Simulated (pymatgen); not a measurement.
# X-ray and neutron powder patterns of BaPbO₃

BaPbO₃, orthorhombic, space group Imma (No. 74); a = 6.007 Å, b = 8.476 Å and c = 6.063 Å. Both patterns were computed from this one structure by kinematic theory, for Cu Kα radiation (1.5418 Å) and neutrons of 1 Å (nuclear scattering alone). The axis Q = 4π sin θ/λ doesn’t depend on the wavelength, so lines of the same planes stand at the same place.

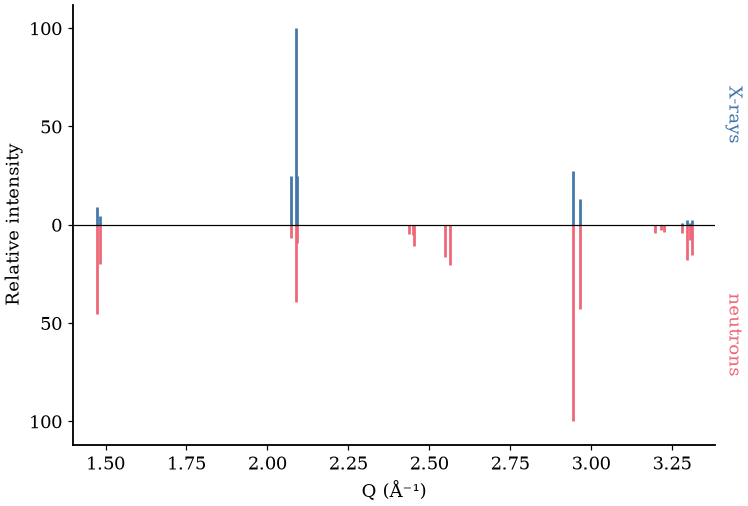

In the range that both cover, (121) (d = 3.007 Å) is the strongest line with X-rays and (202) (d = 2.134 Å) with neutrons. (202) goes from 27 % with X-rays to 100 % with neutrons. (121) goes from 100 % with X-rays to 39 % with neutrons. X-rays scatter from electrons, so Pb with 82 of them outweighs O with 8, and the atoms' scattering falls off towards high Q. Neutrons scatter from nuclei, without such a fall-off, and with scattering lengths that have nothing to do with the number of electrons: 9.4 fm for Pb, 5.1 fm for Ba and 5.8 fm for O. The X-ray pattern was computed with the atoms at rest, the neutron pattern with B factors of 1.0 to 2.0 Å². Both patterns are scaled to their strongest line in the range shown; lines under about 1 % are missing.

Measured cost of the runs behind these results (pymatgen, BaPbO3), all on 1 thread of Arm Neoverse N1, shared host:

| run | wall time |
| --- | --- |
| X-ray powder pattern | 2.6 s |
| neutron powder pattern | 2.3 s |
